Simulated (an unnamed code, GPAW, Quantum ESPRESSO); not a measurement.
# Angle-resolved view of monolayer PbBiIO2, part 7 of 8

Aim: the bands that angle-resolved photoemission would see on monolayer PbBiIO2, and the vacuum level. Spin–orbit coupling is left out of the bands unless a step names it.

unnamed code, Quantum ESPRESSO 7.5 and GPAW 26.7.0; DFT, LDA, plane-wave PAW, default files, scalar-relativistic (the session's first sound run).

So far. Step 4 (Bands by layer): The largest force component on a free atom is 0.102 eV/Å. The relaxation held a dispersion term that this run leaves out, so the two needn't agree; the term doesn't enter the levels.

## 9. The same cell in GPAW

This step: DFT, LDA, PAW datasets of GPAW, plane waves, scalar-relativistic (GPAW 26.7.0).

GPAW, with its own PAW datasets and plane waves, is a further check on the main run's cell.

Input file run.py:

```python
import json
import numpy as np
from ase import Atoms
from ase.parallel import paropen
from gpaw import GPAW, PW, FermiDirac, Mixer, MixerDif, setup_paths

atoms = Atoms(['I', 'Bi', 'O', 'O', 'Pb'],
              cell=[[4.073462, 0.0, 0.0], [0.0, 4.073462, 0.0], [0.0, 0.0, 19.633947]],
              scaled_positions=[[0.5, 0.5, 0.597627], [0.0, 0.0, 0.511233], [0.5, 0.0, 0.451343], [0.0, 0.5, 0.451343], [0.5, 0.5, 0.394911]],
              pbc=(True, True, False))
params = dict(mode=PW(500),
              xc='LDA',
              kpts={'size': (6, 6, 1), 'gamma': True},
              occupations=FermiDirac(0.02),
              nbands=-8,
              maxiter=200,
              txt='gs.txt',
              mixer=Mixer(0.05, 8, 80),
              poissonsolver={'dipolelayer': 'xy'})
atoms.calc = calc = GPAW(**params)
atoms.get_potential_energy()
ef = calc.get_fermi_level()
nk, ns = len(calc.get_ibz_k_points()), calc.get_number_of_spins()
out = dict(free=atoms.get_potential_energy(force_consistent=True), ef=ef, nel=calc.get_number_of_electrons(), cell=atoms.cell[:], frac=atoms.get_scaled_positions(wrap=False),
           eig=[[calc.get_eigenvalues(k, s) for k in range(nk)] for s in range(ns)], forces=atoms.get_forces(apply_constraint=False))
out['v'] = calc.get_electrostatic_potential().mean(axis=(0, 1))
out['site_potential'] = calc.get_atomic_electrostatic_potentials()
dos = calc.dos(shift_fermi_level=False)
e = ef + np.arange(-30, 12, 0.05)
out['e'], out['dos'] = e - ef, dos.raw_dos(e, width=0.12)
kpts = [[0.5, 0.5, 0.0], [0.475, 0.475, 0.0], [0.45, 0.45, 0.0], [0.425, 0.425, 0.0], ..., [0.5, 0.464286, 0.0]]  # list cut here
bands = calc.fixed_density(kpts=kpts, symmetry='off', txt='bands.txt', convergence={'bands': -2})
out['band_e'] = [[bands.get_eigenvalues(k, s) for k in range(len(kpts))] for s in range(ns)]
bands.write('bands.gpw', mode='all')
with paropen('out.json', 'w') as f:
    json.dump(out, f, default=lambda a: a.tolist())
```

The run is started by

```bash
$ OMP_NUM_THREADS=1 mpirun -n 4 gpaw python run.py > run.log
```

Numbers of over 12 decimals in the logs are rounded to 6 here.

Output:

```text
__  _  _
 | _ |_)|_||  |
 |__||  | ||/\| - 26.7.0

units:  Angstrom and eV
cores:  4
OpenMP: True

Versions:

Paths:

Git-hashes:

OMP_NUM_THREADS: 1

Environment variables:
  GPAW_CPUPY:          False
  GPAW_DEBUG:          False
  GPAW_MPI_BACKEND:    cgpaw
  GPAW_MPI_OPTIONS:    None
  GPAW_NO_C_EXTENSION: False
  GPAW_NO_GPU_MPI:     False
  GPAW_TRACE:          False
  GPAW_USE_GPUS:       False

Input parameters:
  mode=PW(ecut=500.0),
  kpts=MonkhorstPack(size=(6, 6, 1), gamma=True),
  maxiter=200,
  mixer=Pulay(name='pulay', nmaxold=8, beta=0.05, weight=80, sigma=0.015, g_ss=None),
  nbands=-8,
  occupations=Occupations(name='fermi-dirac', width=0.02, fixmagmom=False),
  poissonsolver=PoissonSolver(dipolelayer='xy'),
  xc=XC(name='LDA')

Diagonalizing LCAO Hamiltonian
Converting LCAO to pw mode
    .---------.
   /|         |
  / |         |
 *  |         |
 |  |         |
 |  |         |
 |  |         |
 |  |         |
 |  |         |
 |  |         |
 |  |         |
 |  |  I      |
 |  |         |
 |  |         |
 |  |         |
 Bi |         |
 |  | OPb     |
 |  |         |
 |  |         |
 |  |         |
 |  |         |
 |  |         |
 |  |         |
 |  |         |
 |  .---------.
 | /         /
 |/         /
 *---------*

Atoms  # Å, Bohr magnetons
|   | symbol |        x |        y |         z |    initial magnetic moments |
|---|--------|----------|----------|-----------|-----------------------------|
| 0 |      I | 2.036731 | 2.036731 | 11.733777 | ( 0.0000,  0.0000,  0.0000) |
| 1 |     Bi | 0.000000 | 0.000000 | 10.037522 | ( 0.0000,  0.0000,  0.0000) |
| 2 |      O | 2.036731 | 0.000000 |  8.861645 | ( 0.0000,  0.0000,  0.0000) |
| 3 |      O | 0.000000 | 2.036731 |  8.861645 | ( 0.0000,  0.0000,  0.0000) |
| 4 |     Pb | 2.036731 | 2.036731 |  7.753662 | ( 0.0000,  0.0000,  0.0000) |

Unit cell  # Å
| periodic |        x |        y |         z |   lengths |    angles |
|----------|----------|----------|-----------|-----------|-----------|
|      yes | 4.073462 | 0.000000 |  0.000000 |  4.073462 | 90.000000 |
|      yes | 0.000000 | 4.073462 |  0.000000 |  4.073462 | 90.000000 |
|       no | 0.000000 | 0.000000 | 19.633947 | 19.633947 | 90.000000 |

Number of symmetries: 8
Symmetry operations  # r_c * U_cc + t_c -> r_c
|   | kind |            matrix            |
|---|------|------------------------------|
| 0 |  E   |  1, 0, 0,  0, 1, 0,  0, 0, 1 |
| 1 |  σ   |  1, 0, 0,  0,-1, 0,  0, 0, 1 |
| 2 |  σ   |  0, 1, 0,  1, 0, 0,  0, 0, 1 |
| 3 |  C4  |  0, 1, 0, -1, 0, 0,  0, 0, 1 |
| 4 |  C4  |  0,-1, 0,  1, 0, 0,  0, 0, 1 |
| 5 |  σ   |  0,-1, 0, -1, 0, 0,  0, 0, 1 |
| 6 |  σ   | -1, 0, 0,  0, 1, 0,  0, 0, 1 |
| 7 |  C2  | -1, 0, 0,  0,-1, 0,  0, 0, 1 |

BZ-sampling:
  Number of BZ points: 36
  Number of IBZ points: 10

  Monkhorst-Pack size: [6, 6, 1]
  Monkhorst-Pack shift: [0.083333, 0.083333, 0.0]

K-points  # in reciprocal-cell coordinates
|   |                                coordinates |     weight |
|---|--------------------------------------------|------------|
| 0 | (  0.00000000,   0.00000000,   0.00000000) | 0.02777778 |
| 1 | (  0.16666667,   0.00000000,   0.00000000) | 0.11111111 |
| 2 | (  0.16666667,   0.16666667,   0.00000000) | 0.11111111 |
| 3 | (  0.33333333,   0.00000000,   0.00000000) | 0.11111111 |
| 4 | (  0.33333333,   0.16666667,   0.00000000) | 0.22222222 |
| 5 | (  0.33333333,   0.33333333,   0.00000000) | 0.11111111 |
| 6 | (  0.50000000,   0.00000000,   0.00000000) | 0.05555556 |
| 7 | (  0.50000000,   0.16666667,   0.00000000) | 0.11111111 |
| 8 | (  0.50000000,   0.33333333,   0.00000000) | 0.11111111 |
| 9 | (  0.50000000,   0.50000000,   0.00000000) | 0.02777778 |

Plane wave coefficients: 8367
Cutoff: 500.0 eV

Spin-components: 1 (collinear spins)
Bands:           32
Projectors:      27
Spin-degeneracy: 2
Datatype:        complex128

  Storage: CPU
  Wave functions: 42_839_040 bytes (10_709_760 per core)
  Projectors: 48_193_920 bytes (12_048_480 per core)

Parallelization:
  kpt:    2
  domain: 2
  band:   1

Density:
  Valence electrons: 48.0
  Components: 1
  Grid points: [ 24  24 105]
  Charge: 0.0  # |e|

Potential:
  Grid points: [ 24  24 105]

species:
  I:
    name:    Iodine
    Z:       53.0
    valence: 7
    core:    46
    charge:  0.0  # [|e|]
    file:    I.LDA.gz
    compensation charges:
      type: gauss
      rc: 0.37  # [Å]
      lmax: 2
    cutoffs:
      filter: 2.06  # [Å]
      core: 2.90  # [Å]
    projectors
    | kind |    occ | energy [eV] | rcut [Å] |
    |------|--------|-------------|----------|
    |   5s |  2.000 |     -17.626 |    1.164 |
    |   5p |  5.000 |      -7.241 |    1.164 |
    |    s |        |       9.585 |    1.164 |
    |    p |        |      19.970 |    1.164 |
    |    d |        |       0.000 |    1.164 |

    Using partial waves for I as LCAO basis

  Bi:
    name:    Bismuth
    Z:       83.0
    valence: 15
    core:    68
    charge:  0.0  # [|e|]
    file:    Bi.LDA.gz
    compensation charges:
      type: gauss
      rc: 0.38  # [Å]
      lmax: 2
    cutoffs:
      filter: 2.23  # [Å]
      core: 2.33  # [Å]
    projectors
    | kind |    occ | energy [eV] | rcut [Å] |
    |------|--------|-------------|----------|
    |   6s |  2.000 |     -14.665 |    1.286 |
    |   6p |  3.000 |      -4.777 |    1.275 |
    |   5d | 10.000 |     -27.225 |    1.349 |
    |    s |        |      12.546 |    1.286 |
    |    p |        |      22.434 |    1.275 |
    |    d |        |      -0.013 |    1.349 |

    Using partial waves for Bi as LCAO basis

  O:
    name:    Oxygen
    Z:       8.0
    valence: 6
    core:    2
    charge:  0.0  # [|e|]
    file:    O.LDA.gz
    compensation charges:
      type: gauss
      rc: 0.21  # [Å]
      lmax: 2
    cutoffs:
      filter: 1.17  # [Å]
      core: 0.83  # [Å]
    projectors
    | kind |    occ | energy [eV] | rcut [Å] |
    |------|--------|-------------|----------|
    |   2s |  2.000 |     -23.752 |    0.688 |
    |   2p |  4.000 |      -9.195 |    0.598 |
    |    s |        |       3.459 |    0.688 |
    |    p |        |      18.016 |    0.598 |
    |    d |        |       0.000 |    0.619 |

    Using partial waves for O as LCAO basis

  Pb:
    name:    Lead
    Z:       82.0
    valence: 14
    core:    68
    charge:  0.0  # [|e|]
    file:    Pb.LDA.gz
    compensation charges:
      type: gauss
      rc: 0.38  # [Å]
      lmax: 2
    cutoffs:
      filter: 2.36  # [Å]
      core: 2.43  # [Å]
    projectors
    | kind |    occ | energy [eV] | rcut [Å] |
    |------|--------|-------------|----------|
    |   6s |  2.000 |     -12.249 |    1.259 |
    |   6p |  2.000 |      -3.713 |    1.275 |
    |   5d | 10.000 |     -21.326 |    1.217 |
    |    s |        |      14.962 |    1.259 |
    |    p |        |      23.498 |    1.275 |
    |    d |        |       5.885 |    1.217 |

    Using partial waves for Pb as LCAO basis

Reference energy: -1348948.582671  # eV

eigensolver:
  PPCG
  Converge bands: occupied
  niter=2

density mixing:
  Pulay-Mixer
  Linear mixing parameters: 0.05
  Old densities: 8
  Fourier metric: weight=80, sigma=0.015

occupation numbers:
  Fermi-Dirac:
    width: 0.0200  # eV

<gpaw.new.pw.poisson.DipoleLayerPWPoissonSolver object at 0xe37b9212b10>
xc functional:
  name: None

convergence criteria:
- Maximum [total energy] change in last 3 cyles: 0.0005 eV / valence electron
- Maximum integral of absolute [dens]ity change: 0.0001 electrons / valence electron
- Maximum integral of absolute [eigenst]ate change: 4e-08 eV^2 / valence electron
maximum number of iterations: 200

SCF iterations
|iter     |      energy | eigst |  dens |
|---------|-------------|-------|-------|
|iter:   1|  -31.845576 | -0.04 |       |
|iter:   2|  -30.559862 | -1.19 | -1.02 |
|iter:   3|  -28.176535 | -0.69 | -1.08 |
|iter:   4|  -28.146265 | -2.12 | -1.38 |
|iter:   5|  -28.027234 | -2.43 | -1.45 |
|iter:   6|  -27.975402 | -2.69 | -1.58 |
|iter:   7|  -27.938703 | -2.69 | -1.77 |
|iter:   8|  -27.925564 | -3.08 | -1.96 |
|iter:   9|  -27.924874c| -4.40 | -2.66 |
|iter:  10|  -27.924731c| -4.80 | -2.72 |
|iter:  11|  -27.923879c| -4.50 | -2.79 |
|iter:  12|  -27.923920c| -5.53 | -3.17 |
|iter:  13|  -27.923856c| -5.40 | -3.21 |
|iter:  14|  -27.923857c| -6.84 | -4.15c|
|iter:  15|  -27.923859c| -7.25 | -4.21c|
|iter:  16|  -27.923861c| -7.14 | -4.42c|
|iter:  17|  -27.923861c| -7.87c| -4.83c|

Converged in 17 steps
Energy contributions relative to reference atoms: (reference = -1348948.582671)

Energy contributions:
  Kinetic:          43.339741
  Coulomb:         -41.076532
  Zero:             -1.659147
  External:          0.000000
  Xc:              -28.527923
  Entropy:          -0.000000
  Spinorbit:         0.000000
  ----------------------------
  Free energy:     -27.923861
  Extrapolated:    -27.923861

dipole moment: (-27.366492, -27.366492, -0.199653)  # |e|*Ang

Fermi level: -1.315
Eigenvalues  # (at kpt = [0.000, 0.000, 0.000])
| band index |      eig [eV] | occ [0-2] |
|------------|---------------|-----------|
|          0 |       -24.419 |     2.000 |
|        ... |               |           |
|         16 |        -6.690 |     2.000 |
|         17 |        -4.035 |     2.000 |
|         18 |        -4.035 |     2.000 |
|         19 |        -3.856 |     2.000 |
|         20 |        -3.208 |     2.000 |
|         21 |        -2.561 |     2.000 |
|         22 |        -2.497 |     2.000 |
|         23 |        -2.497 |     2.000 |
|         24 |        -0.353 |     0.000 |
|         25 |         0.118 |     0.000 |
|         26 |         2.659 |     0.000 |
|         27 |         2.716 |     0.000 |
|         28 |         2.716 |     0.000 |
|         29 |         4.049 |     0.000 |
|         30 |         4.180 |     0.000 |
|         31 |         4.667 |     0.000 |

Gap: 1.633 eV
Transition (v -> c):
  (s=0, k=6, n=23, [0.50, 0.00, 0.00]) -> (s=0, k=0, n=24, [0.00, 0.00, 0.00])
Direct/indirect transitions are different
Direct gap: 2.143 eV
Transition at: (s=0, k=0, n=23, [0.00, 0.00, 0.00])
vacuum-level: 3.633  # V
Workfunctions: 6.038, 3.858 eV (top, bottom)

Forces  # eV/Ang
|       x |       y |        z |
|---------|---------|----------|
| 0.00000 | 0.00000 |  0.10223 |  # I    0
| 0.00000 | 0.00000 | -0.04230 |  # Bi   1
| 0.00000 | 0.00000 | -0.06338 |  # O    2
| 0.00000 | 0.00000 | -0.06338 |  # O    3
| 0.00000 | 0.00000 | -0.01987 |  # Pb   4

  Forces:   0.118  #

Max RSS: 398.051  # MiB
```

Numbers from this step:

```
free energy                                                         : -27.92 eV
Fermi energy                                                        : -1.315 eV
gap on the k-mesh                                                   : 1.633 eV
ionisation potential, upper face                                    : 6.709 eV
upper vacuum level less the lowest empty level (Kohn–Sham affinity) : 5.076 eV
ionisation potential, lower face                                    : 4.529 eV
```

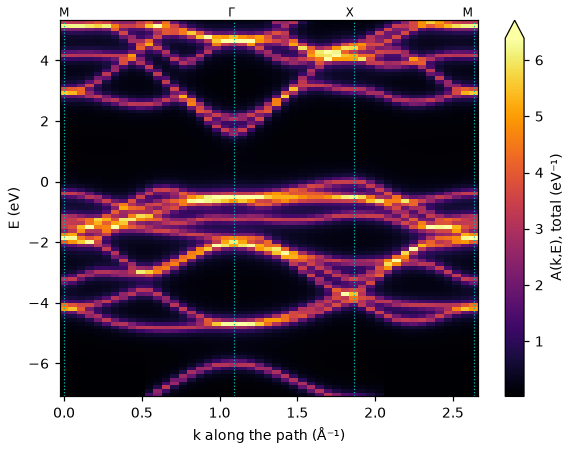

A(k,E), total over k along the path and E. Zero: valence-band maximum.

Peaks of A(k,E) at the labelled points: for each region the eleven nearest the zero at most, each over 6 % of that point's highest, and the highest may be left out; weight and spread sum the levels within three half widths or 0.3 eV, so near peaks share levels. Peaks of the spectral function, the first 40 of 99 rows:

```
point  weight on  E (eV)  A (1/eV)  weight near the peak  rms spread of levels (eV)
    M      total   -4.15     6.434                     2                          0
    M      total   -3.25     3.329                     1                          0
    M      total   -1.87     8.739                     3                      0.038
    M      total   -1.43     4.159                     2                      0.128
    M      total   -1.19     3.884                     2                      0.128
    M      total   -0.39     3.322                     1                          0
    M      total    2.97     6.407                     2                          0
    M      total    4.17       3.3                     1                          0
    M      total    5.17     6.435                     2                          0
    M        top   -4.15     1.093                 0.338                          0
    M        top   -3.25     0.559                 0.164                          0
    M        top   -1.89     4.275                 1.385                      0.022
    M        top   -0.39     1.774                  0.55                          0
    M        top    2.97     1.043                 0.324                          0
    M        top    4.17     1.266                 0.393                          0
    M        top    5.17     0.965                 0.299                          0
    M     middle   -4.15     2.506                 0.782                          0
    M     middle   -3.25     0.863                 0.257                          0
    M     middle   -1.85     1.303                  0.44                       0.04
    M     middle   -1.43     1.285                 0.654                      0.128
    M     middle   -1.19     1.199                 0.654                      0.128
    M     middle   -0.39     0.329                 0.092                          0
    M     middle    2.97     1.633                 0.509                          0
    M     middle    4.17     1.141                  0.35                          0
    M     middle    5.17     1.702                 0.531                          0
    M     bottom   -4.15     1.527                 0.477                          0
    M     bottom   -3.25     0.344                 0.097                          0
    M     bottom   -1.83     2.292                 0.798                      0.037
    M     bottom   -1.45     0.513                 0.193                      0.128
    M     bottom   -1.19      0.42                 0.193                      0.128
    M     bottom   -0.39     0.397                 0.117                          0
    M     bottom    2.97     2.771                 0.868                          0
    M     bottom    4.17     0.178                 0.038                          0
    M     bottom    5.17     2.818                 0.874                          0
    Γ      total   -6.01     3.232                     1                          0
    Γ      total   -4.71     6.395                     2                          0
    Γ      total   -2.05     7.228                     3                      0.085
    Γ      total   -1.23     3.544                     1                          0
    Γ      total   -0.53      8.93                     3                       0.03
    Γ      total    1.63     3.364                     1                          0
```

The planar mean, electrostatic potential oscillates, so the rows of the table below give means over windows of 2 Å about each position, cut where the curve ends. Its maxima inside the range that stand out by 2 % of the span (Å: eV): 8.4: -4.43, 9.3: -3.90, 10.9: -2.23, 18.9: 6.71. Its minima: 7.8: -11.3, 8.9: -10.2, 10.0: -11.4, 11.7: -11.4.

From the valence-band maximum. Planar mean, electrostatic potential against z; means over each step:

| z (Å) | planar mean, electrostatic potential (eV) |
| --- | --- |
| 0 | 4.74 |
| 2 | 4.53 |
| 4 | 4.52 |
| 6 | 3.62 |
| 8 | -7.23 |
| 10 | -6.63 |
| 12 | -3.62 |
| 14 | 6.51 |
| 16 | 6.71 |
| 18 | 6.71 |

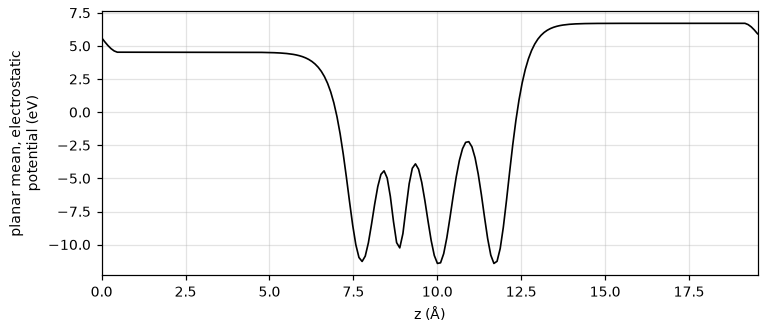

Planar mean, electrostatic potential, plotted against z.

The DOS has structure finer than the step of the table below, so its rows give means over 1 eV, whole bins alone (the curve runs from -23.8 to 5.12 eV). Peaks (eV: height): -22.4: 40.6, -17.3: 6.8, -15.6: 27.7, -2.7: 8.01, -1.3: 8.15, -0.6: 7.65, 4.1: 6.69.

Table of DOS by E, zero at the valence-band maximum; means over each step:

```csv
E (eV),DOS (states/eV/cell)
-23,1.12
-22,8.88
-21,0
-20,0
-19,1.6e-4
-18,1.75
-17,2.25
-16,5.45
-15,4.53
-14,0.0248
-13,0
-12,0.501
-11,1.51
-10,1.23
-9,0.759
-8,0.571
-7,1.09
-6,0.336
-5,1.59
-4,2.51
-3,3.29
-2,2.84
-1,5.85
0,1.92
1,0.00548
2,0.303
3,2.31
4,4.10
```

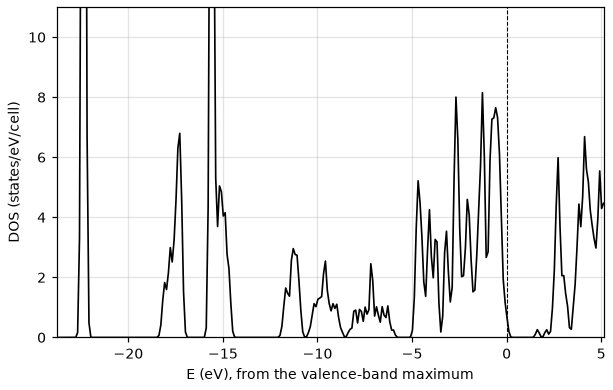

DOS, plotted against E. The peaks of deep states run off the scale.

Levels are drawn here with a half width of 0.1 eV, so heights of A(k,E) don't compare between steps with other widths.

[end of part 7 of 8]

[Logs are printed without paths, hosts, clocks, repeated set-up lines and the standing remarks that a program may print on its own settings, such as how far it seeks lower states.]

[Hosts, paths, dates, database ids (printed as entryN), source tags and the programs' standing remarks are cut or masked in the printed files.]

[Maps of the electrostatic potential energy from the unnamed code leave out the sawtooth potential of an applied field or a dipole correction, so their vacuum need not be flat; work functions include it.]
